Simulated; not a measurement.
## Charge state 0 of V_O-H in LuVO4 (I4_1/amd)

Aim: the structure, spin and electronic states of V_O-H in LuVO4 (I4_1/amd) with charge 0. The model is a cell of 24 host atoms with 1 O taken out and 1 H put in.

Program: an electronic-structure code. Level of theory: plane-wave PAW DFT, r2SCAN; relaxation and single points of a defect supercell. Results are calculated unless marked as measured.

## Step 1: Starting point

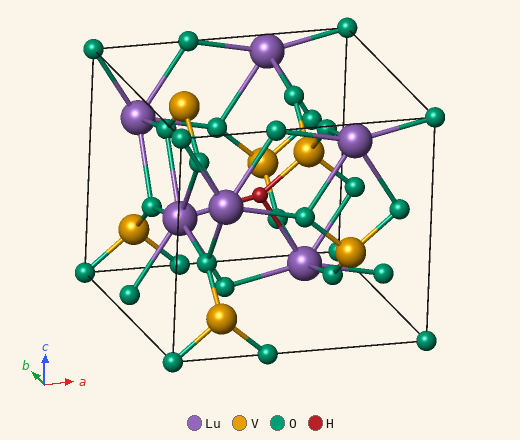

The starting structure, seen slightly off an axis (lutetium purple, vanadium orange, oxygen teal, hydrogen red). Bonds to atoms that aren't drawn are left out. Some periodic images of atoms are drawn too.

The cell holds 24 atoms: 4 Lu, 4 V, 15 O and 1 H. Cell: a = 7.015 Å, b = 7.015 Å, c = 6.215 Å, α = 90.0°, β = 90.0°, γ = 90.0°. It derives from LuVO4 (space group I4_1/amd). Nearest the centre at fractional (0.813, 0.500, 0.575): H24 at 0.00 Å, V7 at 1.70 Å, Lu4 at 2.25 Å, Lu1 at 2.41 Å, O9 at 2.62 Å, O21 at 2.64 Å, O22 at 2.86 Å, O16 at 2.86 Å.

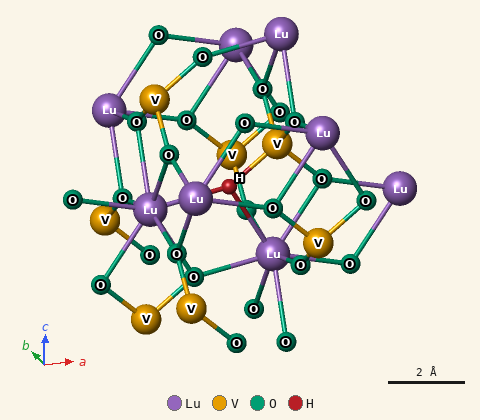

The atoms within 5 Å of the centre.

Screening for the image-charge correction: ε∞ = (4.18, 4.18, 5.02), ε0 = (10.08, 10.08, 17.57), computed on the host (DFPT, PBEsol, on the r2SCAN cell), and a cell off the functional's own equilibrium shifts the ionic part.

The cell's shortest repeat is 6.2 Å.

The total moment is held at 1 μB.

## Step 2: Relaxing the atoms, r2SCAN

Each atom starts 0.05 Å or so off its site in a random direction: a symmetric start keeps its symmetry, and would miss off-centre moves and Jahn–Teller distortions. Forces are taken at one point at (¼, ¼, ¼). The electron count is odd, so at least one spin is unpaired; this run locks the moment at 1 μB.

Input file q0_M1.relax/input.yaml:

```yaml
crystal:
  lattice:
    - [7.01514577, 0.0, 0.0]
    - [0.0, 7.01514577, 0.0]
    - [0.0, 0.0, 6.21476137]
  atoms:
    - { symbol: Lu, position: [0.0, 0.5, 0.25] }
    - { symbol: Lu, position: [0.5, 0.0, 0.75] }
    - { symbol: Lu, position: [0.0, 0.0, 0.0] }
    - { symbol: Lu, position: [0.5, 0.5, 0.5] }
    - { symbol: V, position: [0.0, 0.0, 0.5] }
    - { symbol: V, position: [0.5, 0.5, 0.0] }
    - { symbol: V, position: [0.0, 0.5, 0.75] }
    - { symbol: V, position: [0.5, 0.0, 0.25] }
    - { symbol: O, position: [0.1868775, 0.5, 0.57466726] }
    - { symbol: O, position: [0.6868775, 0.0, 0.07466726] }
    - { symbol: O, position: [0.0, 0.8131225, 0.32466726] }
    - { symbol: O, position: [0.5, 0.3131225, 0.82466726] }
    - { symbol: O, position: [0.0, 0.1868775, 0.32466726] }
    - { symbol: O, position: [0.5, 0.6868775, 0.82466726] }
    - { symbol: O, position: [0.3131225, 0.0, 0.07466726] }
    - { symbol: O, position: [0.8131225, 0.5, 0.57466726] }
    - { symbol: O, position: [0.0, 0.6868775, 0.92533274] }
    - { symbol: O, position: [0.5, 0.1868775, 0.42533274] }
    - { symbol: O, position: [0.3131225, 0.5, 0.17533274] }
    - { symbol: O, position: [0.8131225, 0.0, 0.67533274] }
    - { symbol: O, position: [0.1868775, 0.0, 0.67533274] }
    - { symbol: O, position: [0.6868775, 0.5, 0.17533274] }
    - { symbol: O, position: [0.0, 0.3131225, 0.92533274] }
    - { symbol: O, position: [0.5, 0.8131225, 0.42533274] }
  supercell: [1, 1, 1]
  defects:
    - { vacancy: 15 }
    - { interstitial: { symbol: H, position: [0.813279, 0.5, 0.573993] } }
basis:
  ecutwfc: 500
  xc_grid: 2
hamiltonian:
  xc: r2scan
  pseudopotentials: { kind: paw, paw: { folder: soft_1 } }
kpoints:
  mp_grid: { grid: [1, 1, 1], shift: [0.25, 0.25, 0.25] }
magnetization:
  spin_polarized: true
  initial_magnetization: 1
  spin_locking: { lock_magnetization: hard }
scf:
  occupations: { method: fixed }
  max_iter: 100
output:
  forces: true
  charged_corrections:
    epsilon: [4.18, 4.18, 5.02]
    static_epsilon: [10.08, 10.08, 17.57]
    defect_position: [0.813122, 0.5, 0.574667]
relax:
  f_tol: 0.02
  max_steps: 80
  random_displacement: { amplitude: 0.05, seed: 407 }
checkpoint:
  write: "../q0_M1.relax.run"
  compress: false
  write_wavefunctions: true
  write_every: 100000
```

Command:

```bash
$ dft run input.yaml --threads 8 --pin off --max-ram 15073MiB --backend cpu --events-out ev --progress --plain --runs-dir out
```

Numbers of over 12 decimals in the logs are rounded to 6 here.

Log:

```text
[... repeated set-up lines and file paths are left out, and long positions are rounded to six places ...]
Warning: This run holds its total moment fixed (magnetization.spin_locking.lock_magnetization: hard) and mixes its density by anderson or broyden (scf.mixing.algorithm, typed or taken by auto). [...]
Engine: dft, aarch64-unknown-linux-gnu
Pseudopotentials: kind: paw
Pseudopotential: Lu, paw, valence charge 25, recommended cutoff 500 eV (meta_gga), soft_1/Lu.paw
Pseudopotential: V, paw, valence charge 13, recommended cutoff 500 eV (meta_gga), soft_1/V.paw
Pseudopotential: O, paw, valence charge 6, recommended cutoff 500 eV (meta_gga), soft_1/O.paw
Pseudopotential: H, paw, valence charge 1, recommended cutoff 500 eV (meta_gga), soft_1/H.paw
Functional definition: r2SCAN
  parameter k0 = 0.174
  parameter k1 = 0.065
  parameter a1 = 4.9479
  exchange = r2scan_x(k0 = k0, k1 = k1, a1 = a1)
  correlation = r2scan_c
Crystal: 24 atoms, lattice volume = 305.843 Å³
Basis set: ecut = 500 eV, 7771 PW (Γ), exchange–correlation on 108×108×96 points (8 copies of the dense FFT grid, shifted against one another)
Bands: 147, of which v1, the nominal top of the filled ones, is band 122 counted from 1 (121 counted from 0)
Symmetry: 1 space group operations
k-points: 1
Non-local potential: Lu, projectors of the file, l = 0: 3, l = 1: 2, l = 2: 2, l = 3: 3
Non-local potential: V, projectors of the file, l = 0: 3, l = 1: 2, l = 2: 3, l = 3: 1
Non-local potential: O, projectors of the file, l = 0: 2, l = 1: 2, l = 2: 1
Non-local potential: H, projectors of the file, l = 0: 2, l = 1: 1
PAW form: soft (Blöchl's): semilocal exchange-correlation on the pseudo side does not see the compensation charge
PAW frozen core: Lu, regenerated for the run's functional (the file was generated under x = pbe(κ = 0.804, μ = 0.219515), c = pbe(β = 0.066725))
PAW frozen core: V, regenerated for the run's functional (the file was generated under x = pbe(κ = 0.804, μ = 0.219515), c = pbe(β = 0.066725))
PAW frozen core: O, regenerated for the run's functional (the file was generated under x = pbe(κ = 0.804, μ = 0.219515), c = pbe(β = 0.066725))
PAW one-centre angular grid: Lu, 974 points (default); XC on 160 Gauss nodes
PAW one-centre angular grid: V, 590 points (default); XC on 160 Gauss nodes
PAW one-centre angular grid: O, 302 points (default); XC on 160 Gauss nodes
PAW one-centre angular grid: H, 302 points (default); XC on 160 Gauss nodes
Initial density: superposition of atomic densities (chi_scale 0.1, normalization cell, long waves kept (reshape's long-wave potential 0.16 eV rms))
Starting moments: Σ|m| = 1 μB on 24 of 24 sites
Initial wavefunctions: pseudopotential atomic-orbital guess
Functional: x = r2scan, c = r2scan; τ floored in thin density (d = 2e-4 eV/Å³)
SCF iter   1: F=—  HF=-79233.642354 eV  |F-HF|=—  |Δ(HF+E_count)|=         —  Δρ=5.28e-2 (↑5.28e-2 ↓5.19e-2)  dr2=3.94e1  dr2_τ=6.11e-1  dr2_m=3.95e-1  M=1.000 μB ∫|m|=1.084 μB  β_m=1.20  ethr=3.10e-3  ⟨swp⟩=5.0  Hψ=916  notcnv=0  defer=46
preconditioner: auto → Resta (q_TF=auto, 2.626 Å⁻¹)  ε∞=6.3  [insulator: Δε(μ)=0.135 eV  Ē_g=12.344 eV  n_scr=84 (ndim 8)  ℏωp=28.4 eV  f_vac=0.003  ε∞_Penn≈6.3]
spin=Collinear: Resta preconditioning applied to the charge; magnetization (m = ρ↑ − ρ↓) channel mixes plain (no charge-response kernel on spin).
SCF iter   2: F=—  HF=-79226.805887 eV  |F-HF|=—  |Δ(HF+E_count)|=    6.84e0  Δρ=3.15e-2 (↑3.15e-2 ↓3.15e-2)  dr2=1.46e1  dr2_τ=1.25e-1  dr2_m=6.40e-3  M=1.000 μB ∫|m|=1.119 μB  β_m=1.20  ethr=3.10e-3  ⟨swp⟩=4.0  Hψ=593  notcnv=0  defer=47  κ⁻¹=1.0e0(r=1)
SCF iter   3: F=—  HF=-79224.418149 eV  |F-HF|=—  |Δ(HF+E_count)|=    2.39e0  Δρ=1.77e-2 (↑1.77e-2 ↓1.74e-2)  dr2=5.13e0  dr2_τ=3.22e-2  dr2_m=8.59e-3  M=1.000 μB ∫|m|=1.116 μB  β_m=1.20  ethr=3.10e-3  ⟨swp⟩=2.5  Hψ=549  notcnv=0  defer=41  κ⁻¹=1.3e-1(r=2)
SCF iter   4: F=—  HF=-79223.129604 eV  |F-HF|=—  |Δ(HF+E_count)|=    1.29e0  Δρ=8.49e-3 (↑8.49e-3 ↓7.27e-3)  dr2=7.88e-1  dr2_τ=7.00e-3  dr2_m=1.09e-2  M=1.000 μB ∫|m|=1.142 μB  β_m=1.20  ethr=2.11e-3  ⟨swp⟩=2.5  Hψ=571  notcnv=0  defer=44  κ⁻¹=1.6e-2(r=3)
SCF iter   5: F=—  HF=-79223.261705 eV  |F-HF|=—  |Δ(HF+E_count)|=   1.32e-1  Δρ=7.13e-3 (↑7.13e-3 ↓6.52e-3)  dr2=3.45e-1  dr2_τ=5.71e-3  dr2_m=2.85e-3  M=1.000 μB ∫|m|=1.154 μB  β_m=1.20  ethr=3.24e-4  ⟨swp⟩=2.5  Hψ=568  notcnv=0  defer=47  κ⁻¹=4.5e-3(r=4)
SCF iter   6: F=—  HF=-79223.394087 eV  |F-HF|=—  |Δ(HF+E_count)|=   1.32e-1  Δρ=4.51e-3 (↑4.51e-3 ↓4.17e-3)  dr2=1.33e-1  dr2_τ=1.68e-3  dr2_m=3.68e-4  M=1.000 μB ∫|m|=1.167 μB  β_m=1.20  ethr=1.42e-4  ⟨swp⟩=2.0  Hψ=500  notcnv=0  defer=47  κ⁻¹=1.5e-3(r=5)
SCF iter   7: F=—  HF=-79223.423495 eV  |F-HF|=—  |Δ(HF+E_count)|=   2.94e-2  Δρ=2.38e-3 (↑2.38e-3 ↓2.16e-3)  dr2=3.40e-2  dr2_τ=4.39e-4  dr2_m=5.23e-4  M=1.000 μB ∫|m|=1.177 μB  β_m=1.20  ethr=5.46e-5  ⟨swp⟩=2.0  Hψ=500  notcnv=0  defer=47  κ⁻¹=8.1e-4(r=6)
SCF iter   8: F=—  HF=-79223.432368 eV  |F-HF|=—  |Δ(HF+E_count)|=   8.87e-3  Δρ=1.47e-3 (↑1.47e-3 ↓1.19e-3)  dr2=1.07e-2  dr2_τ=1.68e-4  dr2_m=1.97e-4  M=1.000 μB ∫|m|=1.182 μB  β_m=1.20  ethr=1.40e-5  ⟨swp⟩=3.0  Hψ=627  notcnv=0  defer=47  κ⁻¹=2.3e-4(r=7)
SCF iter   9: F=—  HF=-79223.440107 eV  |F-HF|=—  |Δ(HF+E_count)|=   7.74e-3  Δρ=1.13e-3 (↑1.13e-3 ↓8.93e-4)  dr2=6.09e-3  dr2_τ=8.34e-5  dr2_m=9.26e-5  M=1.000 μB ∫|m|=1.188 μB  β_m=1.20  ethr=4.40e-6  ⟨swp⟩=2.0  Hψ=534  notcnv=0  defer=47  κ⁻¹=5.9e-5(r=8)
SCF iter  10: F=—  HF=-79223.446642 eV  |F-HF|=—  |Δ(HF+E_count)|=   6.53e-3  Δρ=7.48e-4 (↑7.48e-4 ↓5.71e-4)  dr2=2.59e-3  dr2_τ=2.53e-5  dr2_m=4.15e-5  M=1.000 μB ∫|m|=1.191 μB  β_m=1.20  ethr=2.51e-6  ⟨swp⟩=2.0  Hψ=533  notcnv=0  defer=47  κ⁻¹=4.0e-5(r=8)
SCF iter  11: F=—  HF=-79223.447337 eV  |F-HF|=—  |Δ(HF+E_count)|=   6.95e-4  Δρ=3.80e-4 (↑3.80e-4 ↓3.28e-4)  dr2=7.80e-4  dr2_τ=1.00e-5  dr2_m=8.24e-6  M=1.000 μB ∫|m|=1.193 μB  β_m=1.20  ethr=1.07e-6  ⟨swp⟩=2.0  Hψ=500  notcnv=0  defer=47  κ⁻¹=4.5e-5(r=8)
SCF iter  12: F=—  HF=-79223.447593 eV  |F-HF|=—  |Δ(HF+E_count)|=   2.55e-4  Δρ=1.55e-4 (↑1.55e-4 ↓1.48e-4)  dr2=1.56e-4  dr2_τ=4.88e-6  dr2_m=1.63e-6  M=1.000 μB ∫|m|=1.193 μB  β_m=1.20  ethr=3.21e-7  ⟨swp⟩=2.5  Hψ=501  notcnv=0  defer=47  κ⁻¹=7.5e-5(r=8)
SCF iter  13: F=—  HF=-79223.448057 eV  |F-HF|=—  |Δ(HF+E_count)|=   4.64e-4  Δρ=1.02e-4 (↑1.01e-4 ↓1.02e-4)  dr2=7.18e-5  dr2_τ=1.42e-6  dr2_m=7.36e-7  M=1.000 μB ∫|m|=1.193 μB  β_m=1.20  ethr=6.41e-8  ⟨swp⟩=2.0  Hψ=496  notcnv=0  defer=47  κ⁻¹=9.5e-5(r=8)
[...]
SCF iter   6: F=—  HF=-79224.312414 eV  |F-HF|=—  |Δ(HF+E_count)|=   9.53e-6  Δρ=3.06e-5 (↑3.06e-5 ↓2.13e-5)  dr2=3.53e-6  dr2_τ=3.60e-8  dr2_m=8.17e-8  M=1.000 μB ∫|m|=1.208 μB  β_m=1.20  ethr=4.40e-9  ⟨swp⟩=2.0  Hψ=493  notcnv=0  defer=38  κ⁻¹=3.7e-4(r=5)
SCF iter   7: F=—  HF=-79224.312417 eV  |F-HF|=—  |Δ(HF+E_count)|=   3.37e-6  Δρ=1.83e-5 (↑1.83e-5 ↓1.37e-5)  dr2=1.49e-6  dr2_τ=1.46e-8  dr2_m=2.44e-8  M=1.000 μB ∫|m|=1.208 μB  β_m=1.20  ethr=1.45e-9  ⟨swp⟩=2.5  Hψ=494  notcnv=0  defer=39  κ⁻¹=2.6e-5(r=6)
SCF iter   8: F=—  HF=-79224.312419 eV  |F-HF|=—  |Δ(HF+E_count)|=   1.21e-6  Δρ=8.50e-6 (↑8.50e-6 ↓7.80e-6)  dr2=4.48e-7  dr2_τ=4.05e-9  dr2_m=2.21e-9  M=1.000 μB ∫|m|=1.208 μB  β_m=1.20  ethr=6.14e-10  ⟨swp⟩=2.5  Hψ=612  notcnv=0  defer=39  κ⁻¹=1.6e-5(r=7)
SCF iter   9: F=—  HF=-79224.312419 eV  |F-HF|=—  |Δ(HF+E_count)|=   1.65e-8  Δρ=3.07e-6 (↑3.07e-6 ↓3.04e-6)  dr2=4.70e-8  dr2_τ=1.71e-9  dr2_m=3.87e-9  M=1.000 μB ∫|m|=1.208 μB  β_m=1.20  ethr=4.12e-11  ⟨swp⟩=4.0  Hψ=1342  notcnv=0  κ⁻¹=8.7e-6(r=8)
SCF iter  10: F=-79224.312419 eV  HF=-79224.312419 eV  |F-HF|=3.04e-8  |Δ(HF+E_count)|=   1.37e-7  Δρ=1.98e-6 (↑1.97e-6 ↓1.98e-6)  dr2=2.17e-8  dr2_τ=5.59e-10  dr2_m=2.66e-10  M=1.000 μB ∫|m|=1.208 μB  ethr=1.93e-11  ⟨swp⟩=4.5  Hψ=1020  notcnv=0
SCF 21 converged in 10 iterations: F = -79224.312419 eV  dr2 = 2.17e-8
relax step  21: F+E_penalty+E_count = -79224.31241872 eV  Δ(F+E_penalty+E_count) = -1.750e-4 eV  max|allowed force component| = 1.204e-2 eV/Å  Δτ_max = 0.0066 Å  (10 SCF iters, accepted)
NSCF: frozen V_eff on 1 k-points
the band table was solved once a step of the walk had ended and its energy, with any forces and stress, was formed, with the checks that follow a solve (1370 applications of the Hamiltonian). They found nothing against the state; [...]
iter 1 solved again at ethr=8.96e-12 eV; its pass at ethr=3.10e-3 eV (dr2=2.18e-8 eV) is discarded
SCF iter   1: F=—  HF=-79224.312419 eV  |F-HF|=—  |Δ(HF+E_count)|=         —  Δρ=1.98e-6 (↑1.97e-6 ↓1.98e-6)  dr2=2.18e-8  dr2_τ=5.59e-10  dr2_m=2.66e-10  M=1.000 μB ∫|m|=1.208 μB  β_m=1.20  ethr=8.96e-12  ⟨swp⟩=1.0  Hψ=824  notcnv=0
SCF iter   2: F=-79224.312419 eV  HF=-79224.312419 eV  |F-HF|=1.80e-8  |Δ(HF+E_count)|=   1.59e-8  Δρ=1.76e-6 (↑1.76e-6 ↓1.70e-6)  dr2=1.68e-8  dr2_τ=3.16e-10  dr2_m=8.20e-11  M=1.000 μB ∫|m|=1.208 μB  ethr=8.95e-12  ⟨swp⟩=4.0  Hψ=859  notcnv=0
SCF 22 converged in 2 iterations: F = -79224.312419 eV  dr2 = 1.68e-8
NSCF: frozen V_eff on 1 k-points
the band table was solved once a step of the walk had ended and its energy, with any forces and stress, was formed, with the checks that follow a solve (1051 applications of the Hamiltonian). They found nothing against the state; [...]
SCF converged after 2 iterations
Stability not checked: this state was not tested for a lower state beside it, because the mixer in use, unlike msr1, does not test its closes by its own steps (another_mixer; see scf.mixing.algorithm and scf.lower_state_search)
Magnetization: 1.0000 μB (122.0000 up, 121.0000 down)
Absolute magnetization: 1.2092 μB (∫|ρ↑−ρ↓|, with the PAW one-centre terms)
Spin contamination: 0.0086 ħ² per cell (⟨S²⟩ above its minimum at these occupations)
Per-site moments (μB) at R_I (Å): [(0.00848749, 0.922422), (4.0242459249897014e-5, 0.923408), (0.0018722, 0.913589), [... 21 left out ...]
Free energy (F): -79224.312419 eV
Harris-Foulkes:  -79224.312419 eV  (|F-HF|=1.80e-8)
Internal energy: -79224.312419 eV  (E = F + TS)
E sigma→0 (E₀):  -79224.312419 eV
Fermi energy:    10.145745 (↑ 10.145745, ↓ 7.274681) eV
--- Per-component energies (eV) ---
  E_band       = -1495.190938
  E_kinetic    = 5415.781163
  E_local      = -41013.801727  (includes V_loc(G=0)·N_el)
  E_nonlocal   = 3783.029965
  E_hartree    = 16922.414056
  E_xc         = -2346.888704
  E_vxc        = -3348.335922  (∫ρ·V_xc dr)
  E_paw        = -36708.479170  (= ΣΔE_a)
  E_vpaw       = -387.236132  (= ΣTr[D̂ρ^β])
  E_aug_tail   = 0.006634  (compensation charges beyond the density's cutoff)
  E_vtau       = 210.536987  (kinetic-family band-sum trace: ∫τ·v_τ [+ j·A + Jᵃ·Aᵃ] dr)
  E_ewald      = -25277.524818
  E_core_change = 1.150182  (= ΣΔE_core)
  E_smearing   = -0.000000  (= −TS)
  E_closure    = -0.000000  (closes the sum)
  Σ components = -79224.312419   (vs F -79224.312419, Δ=0.00e0)
--- Forces (eV/Å), atoms counted from 1 ---
  atom   1  Lu     0.00205796     0.00264648     0.00239769
  atom   2  Lu    -0.00106498    -0.00191732    -0.00172348
  atom   3  Lu     0.00332152    -0.00151882    -0.00206788
  atom   4  Lu    -0.00084400     0.00283000     0.00060911
  atom   5  V      0.00802229     0.00536575    -0.00144864
  atom   6  V     -0.00881373     0.00483208    -0.00672450
  atom   7  V      0.00331228    -0.01201702    -0.00113471
  atom   8  V     -0.00785007    -0.00659199    -0.00273516
  atom   9  O      0.00025598    -0.00088131     0.00080063
  atom  10  O      0.00108659     0.00032014    -0.00315964
  atom  11  O      0.00109609    -0.00182870    -0.00020188
  atom  12  O     -0.00183803     0.00121659     0.00147739
  atom  13  O      0.00180106     0.00111541    -0.00443395
  atom  14  O     -0.00150024    -0.00310106     0.00503472
  atom  15  O     -0.00088731     0.00026294    -0.00010360
  atom  16  O      0.00031425     0.00585119     0.00740563
  atom  17  O      0.00325256     0.00537697     0.00303916
  atom  18  O      0.00754646    -0.00531701    -0.00095426
  atom  19  O     -0.00358311    -0.00590955     0.00518774
  atom  20  O     -0.00065774     0.00107591     0.00137564
  atom  21  O      0.00331197     0.00180699     0.00545591
  atom  22  O     -0.00271257     0.00453088    -0.00550399
  atom  23  O     -0.00126088    -0.00015132    -0.00107835
  atom  24  H     -0.00065210     0.00134330    -0.00221830
  max |Σ_I F_I| component: 3.71e-3 eV/Å
--- Band table (eV) ---
  k-point 0 ↑: bands = ["-58.8608", "-58.7869", "-58.7110", "-58.0026", [... 139 left out ...] "15.5104", "15.7935", "15.8472", "15.9102"]
  k-point 0 ↓: bands = ["-58.8521", "-58.7866", "-58.7080", "-56.9487", [... 139 left out ...] "15.6088", "15.8109", "15.8675", "15.9454"]
--- Relaxed structure (21 steps of the walk, 20 accepted, 0 SCFs on fresh bases) ---
  F+E_penalty+E_count = -79224.31241872 eV   max|allowed force component| = 1.204e-2 eV/Å
  atoms:
    - { symbol: Lu, position: [0.010013, 0.500302, 0.246327] }
    - { symbol: Lu, position: [0.498721, 0.000494, 0.751199] }
    - { symbol: Lu, position: [-0.002309, 0.000210, 0.002814] }
    - { symbol: Lu, position: [0.482608, 0.500414, 0.501697] }
    - { symbol: V, position: [-0.002182, 0.000210, 0.501878] }
    - { symbol: V, position: [0.514701, 0.500412, 0.000784] }
    - { symbol: V, position: [-0.001327, 0.499930, 0.757114] }
    - { symbol: V, position: [0.497772, 0.000527, 0.251516] }
    - { symbol: O, position: [0.180405, 0.500713, 0.550423] }
    - { symbol: O, position: [0.684839, 0.001576, 0.077798] }
    - { symbol: O, position: [-0.004779, 0.813789, 0.325370] }
    - { symbol: O, position: [0.511789, 0.315254, 0.821534] }
    - { symbol: O, position: [-0.004333, 0.188314, 0.328592] }
    - { symbol: O, position: [0.513080, 0.686441, 0.823456] }
    - { symbol: O, position: [0.312276, 0.000562, 0.073677] }
    - { symbol: O, position: [-0.001586, 0.691987, 0.923876] }
    - { symbol: O, position: [0.497418, 0.187362, 0.427393] }
    - { symbol: O, position: [0.320224, 0.501020, 0.162197] }
    - { symbol: O, position: [0.810944, 0.000111, 0.676801] }
    - { symbol: O, position: [0.186359, -0.000802, 0.675185] }
    - { symbol: O, position: [0.691454, 0.499185, 0.191860] }
    - { symbol: O, position: [0.001947, 0.308354, 0.925407] }
    - { symbol: O, position: [0.498021, 0.812728, 0.425588] }
    - { symbol: H, position: [0.820488, 0.501896, 0.566726] }
```

The job ended after 1.9 min (8 threads of Arm Neoverse V1, shared host; peak memory 1.1 GiB; 15 min of CPU time).

(Continued in part 2 of 2.)

[Logs are printed without paths, hosts, clocks, repeated set-up lines and the standing remarks that a program may print on its own settings, such as how far it seeks lower states.]

[Hosts, paths, dates, database ids (printed as entryN), source tags and the programs' standing remarks are cut or masked in the printed files.]

[A defect's name tells the site on which it was built; relaxed atoms can leave that site.]

[For some hosts the program warned that the k-mesh of the response run may be too coarse for force constants and the static dielectric constant; such warnings are not shown here.]
